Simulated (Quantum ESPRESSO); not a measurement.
# Bands of RbBr along high-symmetry lines

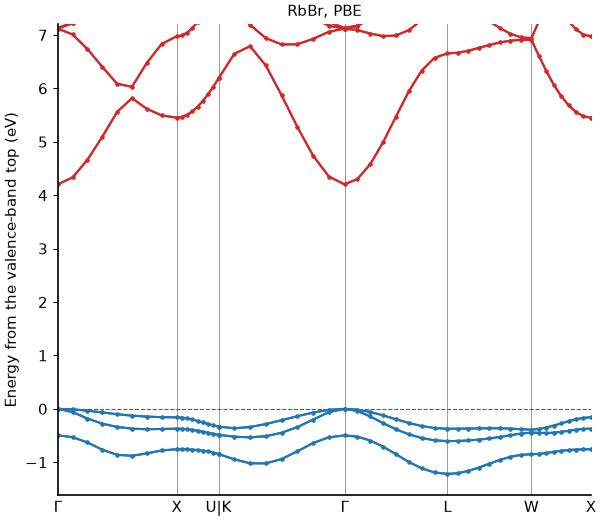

RbBr (space group Fm3̄m, No. 225), a = 6.854 Å. The bands below were calculated in Quantum ESPRESSO with the PBE functional and spin–orbit coupling (a plane-wave cutoff of 1034 eV). Dots are the computed points. Zero is the top of the valence band.

Both band edges lie at Γ on this path. The gap is 4.20 eV and direct on this path, to within 0.01 eV. The top valence bands (3 of them) reach down to −1.2 eV. PBE as a rule gives too small a gap, so the measured one is probably larger.

Wall times in the study that this comes from, which may hold more runs than are used here (Quantum ESPRESSO's pw.x, PBE, spin-orbit, RbBr, 2 atoms, cutoff 76 Ry), all on 4 MPI ranks of Arm Neoverse V1, shared host:

| run | k-mesh | wall time |
| --- | --- | --- |
| SCF | 6×6×6 | 51 s |
| bands at fixed density | – | 54 s |

Each time is that of one step. Some steps read the files of earlier runs, which need not all be listed here.

[This study's Quantum ESPRESSO runs used version 7.5.]
